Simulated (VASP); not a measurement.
# The band structure of CdSe, by element

Cadmoselite (CdSe) (space group P6₃mc, No. 186), a = 4.257 Å and c = 6.952 Å. Calculated in VASP with the LDA functional (a plane-wave cutoff of 350 eV and 6 × 6 × 4 k-points). The size of the dots shows how much of each state lies on each element, as shares of the weight projected on atoms.

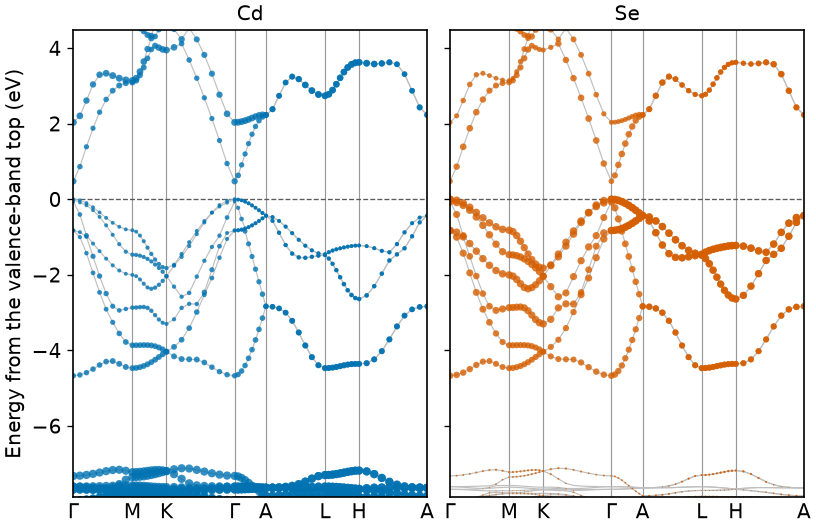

At the valence-band top, at Γ, 81 % of the weight lies on Se and 19 % on Cd. At the conduction-band bottom, at Γ, 56 % of the weight lies on Cd and 44 % on Se. Both band edges lie at Γ on this path. The smallest gap on the path, 0.48 eV, is a vertical one to within 0.01 eV. Gaps from LDA tend to fall short of measured ones, often by a third or more. The run leaves out spin–orbit coupling, which splits some of these bands by up to a few tenths of an eV.

The run (VASP, SCF and bands, LDA, CdSe, 4 atoms, k-mesh 6×6×4, cutoff 350 eV) took 15 s on 8 MPI ranks of Intel Xeon Platinum 8259CL at 2.50GHz (Skylake/Cascade Lake), shared host.
